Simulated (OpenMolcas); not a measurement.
**Multiconfigurational calculation, with input and output: Ti³⁺**

Ti³⁺, among 6 point charges of −1 e at 2.03 Å, trigonal prism (D3h), axial distortion 0.93, whose field is part of the energies. Computed at this level: state-averaged CASSCF, active space 1 electron in the shell 3d, basis ANO-RCC-VDZP, DKH2 scalar Hamiltonian, spin-orbit coupling by RASSI with atomic mean-field integrals (OpenMolcas).

## Results in brief

```tsv
quantity	value
outcome	converged
energy of the lowest spin-free term	−855.78863 hartree
energy of the lowest spin-orbit level	−855.78932 hartree
largest spread among components of a term	0.0 cm⁻¹
hardware	1 thread of Arm Neoverse V1, 24 GiB of memory available, shared host
wall time	1.5 s
```

## Notes

Limits: point charges lack covalency, field too small at true ligand charges.

## The input
```
&GATEWAY
Coord
1

Ti 0.0 0.0 0.0
Basis=ANO-RCC-VDZP
Group=NoSym
NoMove
AngMom=0.0 0.0 0.0
AMFI
XField
6 Angstrom 0
1.451940 0.000000 1.418721 -1.000000
-0.725970 1.257417 1.418721 -1.000000
-0.725970 -1.257417 1.418721 -1.000000
1.451940 0.000000 -1.418721 -1.000000
-0.725970 1.257417 -1.418721 -1.000000
-0.725970 -1.257417 -1.418721 -1.000000
&SEWARD
&RASSCF
FileOrb=start.orb
Symmetry=1
Spin=2
nActEl=1 0 0
Inactive=9
Ras2=5
CIRoot=5 5 1
SDav=5
CIMx=300
Iter=120 100
PrWF=0.3
OrbListing=Nothing
MaxOrb=0
>>> COPY $Project.JobIph JOB001
&RASSI
NrOfJobIphs=1 5
1 2 3 4 5
IphNames
JOB001
EJob
SpinOrbit
DIPRint=1.0
SOCoupling=1000.0
Subsets=2
Property=9
'ANGMOM' 1 'ANGMOM' 2 'ANGMOM' 3 'MLTPL  1' 1 'MLTPL  1' 2 'MLTPL  1' 3
'AMFI' 1 'AMFI' 2 'AMFI' 3
SOProperty=3
'ANGMOM' 1 'ANGMOM' 2 'ANGMOM' 3
```

The file start.orb holds starting orbitals from an earlier step. A driver script formed the levels outside the program, from RASSI's spin-orbit matrix and the active-space energies, averaged over the components of each term or state.

Run as:
```bash
OMP_NUM_THREADS=1 MOLCAS_MEM=1689 MOLCAS_PROJECT=a pymolcas a.inp > a.log  # once for each step of the input, in one work folder
```

## Output (extracts)
```
--- SEWARD ---
Basis set label: TI.ANO-RCC...5S4P2D1F.

      Electronic valence basis set:
      ------------------
      Associated Effective Charge  22.000000 au
      Associated Actual Charge     22.000000 au
      Nuclear Model: Point charge

      Shell  nPrim  nBasis  Cartesian Spherical Contaminant
         s      21       5        X
         p      15       4        X
         d      10       2                 X
         f       6       1                 X
                  Relativistic Douglas-Kroll-Hess integrals:
                    - DKH order of Hamiltonian: 2
                    - DKH order of Properties : 0
                  Atomic mean-field integrals
--- RASSCF ---
Wave function specifications:
      -----------------------------

      Number of closed shell electrons          18
      Number of electrons in active shells       1
      Max number of holes in RAS1 space          0
      Max nr of electrons in RAS3 space          0
      Number of inactive orbitals                9
      Number of active orbitals                  5
      Number of secondary orbitals              20
      Spin quantum number                      0.5
      State symmetry                             1
Orbital specifications:
      -----------------------

      Symmetry species                           1
                                                 a
      Frozen orbitals                            0
      Inactive orbitals                          9
      Active orbitals                            5
      RAS1 orbitals                              0
      RAS2 orbitals                              5
      RAS3 orbitals                              0
      Secondary orbitals                        20
      Deleted orbitals                           0
      Number of basis functions                 34
      Number of CSFs                             5
      Number of root(s) required                 5
      Iter CI   SX   CI       RASSCF       Energy    max ROT     max BLB   max BLB  Level Ln srch  Step   QN
          iter iter root      energy       change     param      element    value   shift minimum  type update
 Nr of preliminary CI iterations:   1
        1   1    6    0  -855.69399224    0.00E+00  -2.02E-01*   9  22 1 -2.49E-01*  0.33   0.00    SX    NO
        2   1    6    0  -855.77291035   -7.89E-02*  1.96E-02    7  20 1  5.65E-02*  0.44   0.00    SX    NO
        3   1    6    0  -855.77474746   -1.84E-03* -7.70E-03    7  20 1  5.71E-03*  0.43   0.00    SX    NO
        4   1    5    0  -855.77484316   -9.57E-05* -1.58E-03    7  20 1  2.22E-03*  0.43   0.00    SX    NO
        5   1    5    0  -855.77484963   -6.47E-06*  7.81E-04    7  20 1  4.93E-04*  0.43   1.38    QN   YES
        6   1    4    0  -855.77485021   -5.77E-07* -9.46E-05    8  10 1 -9.25E-05   0.43   1.03    QN   YES
        7   1    4    0  -855.77485022   -9.07E-09  -4.33E-05    8  10 1 -3.77E-05   0.43   1.61    QN   YES
      Convergence after  7 iterations
        8   1    4    0  -855.77485022   -1.80E-09  -4.33E-05    7  17 1  2.11E-06   0.43   1.61    QN   YES
      Natural orbitals and occupation numbers for root  1
      sym 1:   1.000000   0.000000   0.000000   0.000000   0.000000
      Natural orbitals and occupation numbers for root  2
      sym 1:   0.000000   0.000000   0.000000  -0.000000   1.000000
      Natural orbitals and occupation numbers for root  3
      sym 1:  -0.000000   0.000000   1.000000  -0.000000   0.000000
::    RASSCF root number  1 Total energy:   -855.78862829
::    RASSCF root number  2 Total energy:   -855.78862829
::    RASSCF root number  3 Total energy:   -855.77018605
::    RASSCF root number  4 Total energy:   -855.76340424
::    RASSCF root number  5 Total energy:   -855.76340424
--- RASSI ---
SPIN-FREE ENERGIES:
  (Shifted by EMIN (a.u.) =       -855.7886282853)

 SF State       Relative EMIN(au)   Rel lowest level(eV)    D:o, cm**(-1)      L_eff

     1             0.0000000000        0.0000000000              0.0000         2.0
     2             0.0000000000        0.0000000000              0.0000         2.0
     3             0.0184422369        0.5018388311           4047.6031         2.0
     4             0.0252240417        0.6863811409           5536.0372         2.0
     5             0.0252240424        0.6863811612           5536.0374         2.0
     Dipole printing threshold changed to   1.00000000E+00

++ Dipole transition strengths (spin-free states):
   -----------------------------------------------
     for osc. strength at least  1.00000000E+00

  ( Max oscillator strength is only    1.7252545014481438E-006 )
--
Eigenvalues of complex Hamiltonian:
   -----------------------------------
  (Shifted by EMIN (a.u.) =       -855.7886282853)

 SO State       Relative EMIN(au)   Rel lowest level(eV)    D:o, cm**(-1)     J-value

     1            -0.0006887732        0.0000000000              0.0000         1.1
     2            -0.0006887732        0.0000000000              0.0000         1.1
     3             0.0006707327        0.0369940396            298.3771         1.2
     4             0.0006707327        0.0369940396            298.3771         1.2
     5             0.0183323343        0.5175907033           4174.6506         2.0
     6             0.0183323343        0.5175907033           4174.6506         2.0
     7             0.0249817207        0.6985297252           5634.0222         2.0
     8             0.0249817207        0.6985297252           5634.0222         2.0
     9             0.0255943066        0.7151990364           5768.4693         1.9
    10             0.0255943066        0.7151990364           5768.4693         1.9
Weights of the five most important spin-orbit-free states for each spin-orbit state.

 SO State  Total energy (au)           Spin-free states, spin, and weights
 -------------------------------------------------------------------------------------------------------
    1        -0.000689       2 0.5  0.4997    1 0.5  0.4997    4 0.5  0.0003    5 0.5  0.0003    3 0.5  0.0000
    2        -0.000689       2 0.5  0.4997    1 0.5  0.4997    4 0.5  0.0003    5 0.5  0.0003    3 0.5  0.0000
    3         0.000671       1 0.5  0.5000    2 0.5  0.5000    3 0.5  0.0000    4 0.5  0.0000    5 0.5  0.0000
    4         0.000671       1 0.5  0.5000    2 0.5  0.5000    3 0.5  0.0000    4 0.5  0.0000    5 0.5  0.0000
    5         0.018332       3 0.5  0.9835    4 0.5  0.0083    5 0.5  0.0083    1 0.5  0.0000    2 0.5  0.0000
    6         0.018332       3 0.5  0.9835    4 0.5  0.0083    5 0.5  0.0083    1 0.5  0.0000    2 0.5  0.0000
    7         0.024982       4 0.5  0.4917    5 0.5  0.4917    3 0.5  0.0165    2 0.5  0.0000    1 0.5  0.0000
    8         0.024982       4 0.5  0.4917    5 0.5  0.4917    3 0.5  0.0165    2 0.5  0.0000    1 0.5  0.0000
    9         0.025594       5 0.5  0.4997    4 0.5  0.4997    2 0.5  0.0003    1 0.5  0.0003    3 0.5  0.0000
   10         0.025594       5 0.5  0.4997    4 0.5  0.4997    2 0.5  0.0003    1 0.5  0.0003    3 0.5  0.0000
 -------------------------------------------------------------------------------------------------------
```

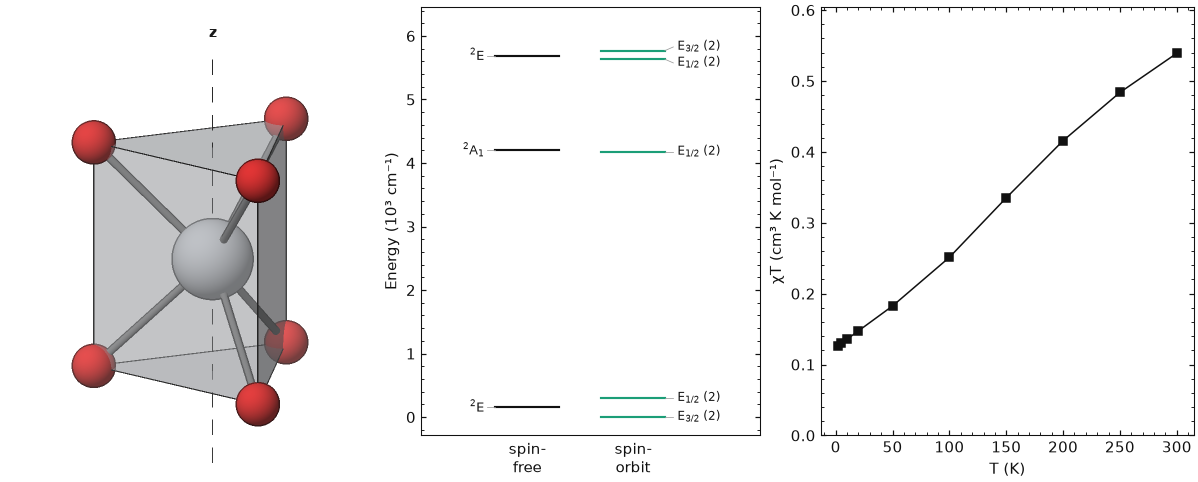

Fig. 1: Ti³⁺ (3d) among 6 point charges of −1 e at 2.03 Å, arranged as: trigonal prism (D3h), axial distortion 0.93, with its levels and susceptibility. Labels give the representation in O, Td, D4 or D3 as the site allows (double group for half-integer spin) where it could be assigned and, in brackets, the degeneracy; spin-free states, where drawn, share the zero of the spin-orbit levels. Powder susceptibility by Van Vleck's formula. The ground level is E₃/₂, a Kramers doublet, 100 % from states of spin multiplicity 2. Its principal g values are 0.00, 0.00 and 1.99, easy-axis. The next level lies at 298 cm⁻¹ (E₁/₂). The lowest spin-free state is ²E, from the free-ion D term; of the same spin there follow at 4,050 cm⁻¹ (²A₁) and 5,540 cm⁻¹ (²E) above it. χT is 0.126 cm³ K mol⁻¹ at 2 K and 0.539 at 300 K, an effective moment of 2.08 μB.
